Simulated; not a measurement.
# CH$_{3}$NaSi$_{2}$: single-point calculation

CH$_{3}$NaSi$_{2}$, computed with RKS r2SCAN-D4/def2-TZVPP.

The geometry comes from this level: PBE0-D4/def2-TZVP.

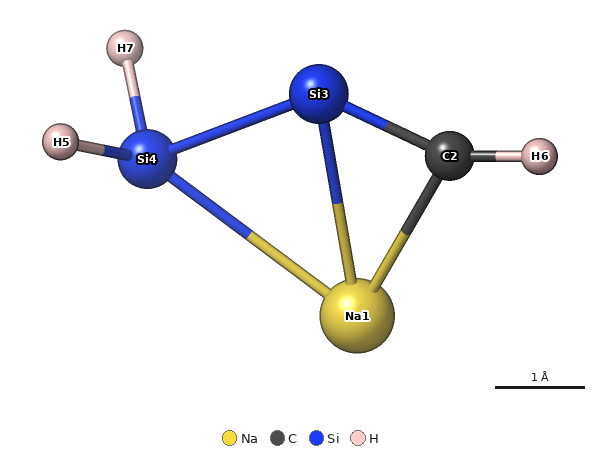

The structure as given in the input (ball-and-stick view, seen at a tilt; atoms are numbered from 1 in the order of the input). Sticks mark near contacts. Bond lengths as drawn: C–H 1.08 Å, C–Na 2.50 Å, C–Si 1.64 Å, H–Si 1.51 Å, Na–Si 2.81 to 2.95 Å and Si–Si 2.35 Å.

### Input file
```yaml
crystal:
  periodic: [false, false, false]
  atoms:
    - {symbol: Na, position_ang: [0.433281, -1.474397, 1.813193]}
    - {symbol: C, position_ang: [0.064021, -2.750494, -0.299921]}
    - {symbol: Si, position_ang: [-0.110912, -1.245418, -0.932556]}
    - {symbol: Si, position_ang: [0.013724, 0.877649, 0.076505]}
    - {symbol: H, position_ang: [0.984952, 1.505495, -0.889201]}
    - {symbol: H, position_ang: [0.082654, -3.825344, -0.392313]}
    - {symbol: H, position_ang: [-1.287960, 1.428167, -0.445607]}
basis:
  gaussian: {orbitals: def2-TZVPP}
hamiltonian: {xc: r2scan, dispersion: d4}
```

Machine: 2 threads of Arm Neoverse V1, 23 GiB of memory available, shared host.

Launch command:
```bash
dft run in.yaml --threads 2 --pin off --events-out ev --progress --plain --max-ram 4352MiB
```

### Log
```
Functional definition: r2SCAN
  name "r2SCAN"
  cite "Furness, Kaplan, Ning, Perdew & Sun, J. Phys. Chem. Lett. 11, 8208 (2020) doi:10.1021/acs.jpclett.0c02405"
  cite "Furness, Kaplan, Ning, Perdew & Sun, J. Phys. Chem. Lett. 11, 9248 (2020) doi:10.1021/acs.jpclett.0c03077"
  parent r2scan
  parameter k0 = 0.174
  parameter k1 = 0.065
  parameter a1 = 4.9479
  exchange = r2scan_x(k0 = k0, k1 = k1, a1 = a1)
  correlation = r2scan_c
1210 factors; their error is unknown
mean field evaluation 1: about -21235.8823 eV, gradient 7.8e1 eV
mean field evaluation 2: about -21164.8993 eV, gradient 1.3e2 eV
mean field evaluation 4: about -21250.6679 eV, gradient 2.2e1 eV
mean field evaluation 8: about -21252.6281 eV, gradient 3.5e-1 eV
mean field evaluation 16: about -21252.5898 eV, gradient 3.8e-4 eV
mean field -21252.58976141 eV, -781.0182682092 hartree, gradient 4.6e-5 eV, S^2 0.000000; 0 other end points of the search recorded, 0 dependent functions left out
reference -21252.58978267 eV, -781.0182689904 hartree; 24, 24 occupied and 165, 165 virtual orbitals, 1210 factors
Total energy: -21252.63010492 eV, -781.0197508056 hartree
```

### Results in brief

| quantity | value |
| --- | --- |
| outcome | converged |
| total energy | −21252.6301 eV |
| mean-field energy | −21252.5898 eV |
| dispersion energy | −0.0403 eV |
| SCF solution under orbital rotations | stable |
| wall time | 6 s (CPU time 11 s) |
| peak memory | 0.25 GiB |
